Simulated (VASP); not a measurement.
# Structure of YRh

YRh in the cubic space group Pm3̄m, with a = 3.378 Å. The picture shows the structure after relaxing cell and atoms with PBEsol in VASP.

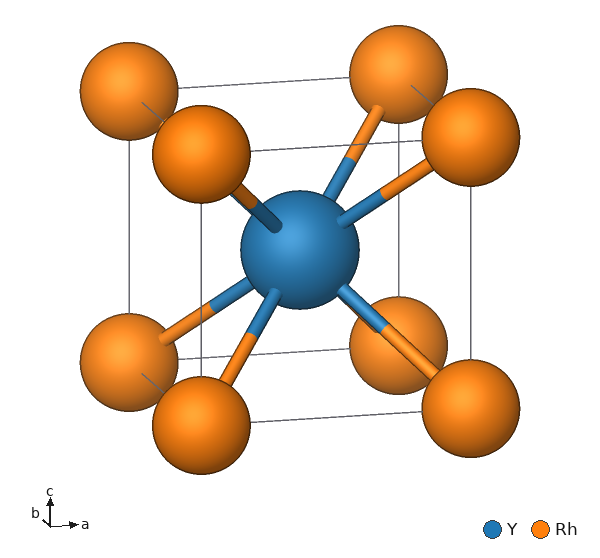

An atom on a face belongs half to this cell, one on an edge a quarter and one at a corner an eighth, since the neighbouring cells share it. That gives:

| element | place | drawn | share of each | atoms |
| --- | --- | --- | --- | --- |
| Y | inside | 1 | 1 | 1 |
| Rh | at a corner | 8 | 1/8 | 1 |

So the cell holds 1 Y and 1 Rh, which is one formula unit of YRh.

Its volume is 38.56 Å³ and the atoms in it weigh 191.81 u, so the density is 191.81 × 1.6605 / 38.56 = 8.26 g/cm³.

The run (VASP, cell relaxation, PBEsol, spin-orbit, YRh, 2 atoms, k-mesh 10×10×10, cutoff 400 eV) took 3.1 min on 2 MPI ranks of AMD EPYC 7R43 (Zen 3), shared host.
